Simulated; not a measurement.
System: Mo, space group Im-3m (No. 229).

Starting cell:
```yaml
crystal:
  lattice:
    - [-1.58381, 1.58381, 1.58381]
    - [1.58381, -1.58381, 1.58381]
    - [1.58381, 1.58381, -1.58381]
  atoms:
    - { symbol: Mo, position: [0.00000, 0.00000, 0.00000] }
```

Computed with an electronic-structure code: plane-wave DFT, no spin polarisation; energies at scaled volumes of the given cell, shape and fractions fixed, counted from the fit's minimum, third-order Birch-Murnaghan fit. Level: PBEsol with D4.

k mesh 12×12×12; occupations Fermi–Dirac; smearing width 0.05 eV; potentials built-in PAW; wave cutoff 420 eV; density cutoff 1680 eV.

What does the calculation give for the energy and pressure against volume? The volume takes the values 14.94, 15.26, 15.57, 15.89, 16.21, 16.53, 16.85 Å³/atom.

A third-order Birch–Murnaghan fit gives V0 = 15.13 Å³/atom, B0 = 292 GPa and B′ = 4.3. The energy is 2 meV/atom at volume 14.94 Å³/atom and 146 meV/atom at 16.85 Å³/atom; the lowest computed point is at volume 15.26 Å³/atom (1 meV/atom), and no other minimum shows. The pressure falls from 3.92 GPa at volume 14.94 Å³/atom to −24.85 GPa at 16.85 Å³/atom, and changes sign near 15.14 Å³/atom.

```
volume (Å³/atom)  energy (meV/atom)  pressure (GPa)
           14.94                  2            3.92
           15.26                  1           -2.30
           15.57                 11           -7.86
           15.89                 32          -12.85
           16.21                 62          -17.30
           16.53                100          -21.29
           16.85                146          -24.85
```

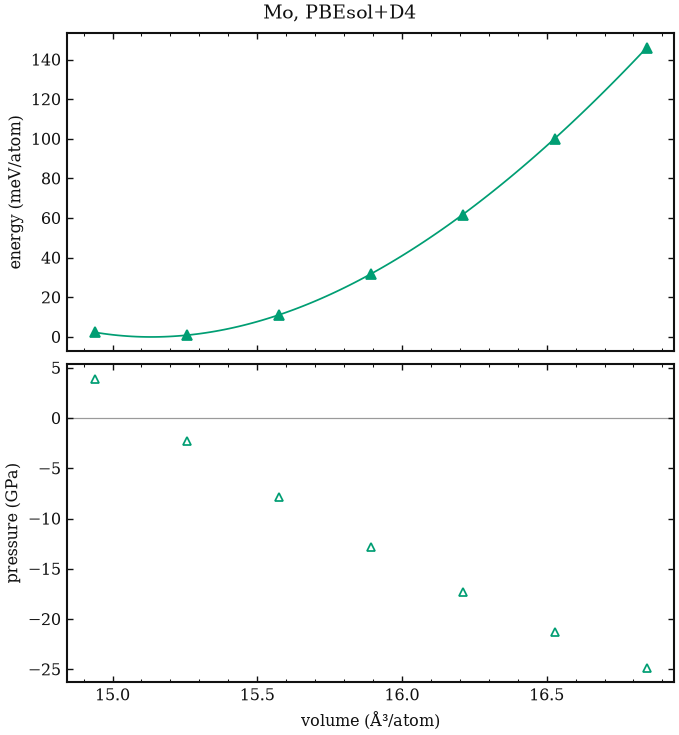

Limits of the calculation: the program warns: stress scf threshold loose.

Time and hardware: the PBEsol+D4 equation of state behind this took 5.2 s of wall time on 2 threads of Arm Neoverse V1. The host was shared, and the program was a development build.
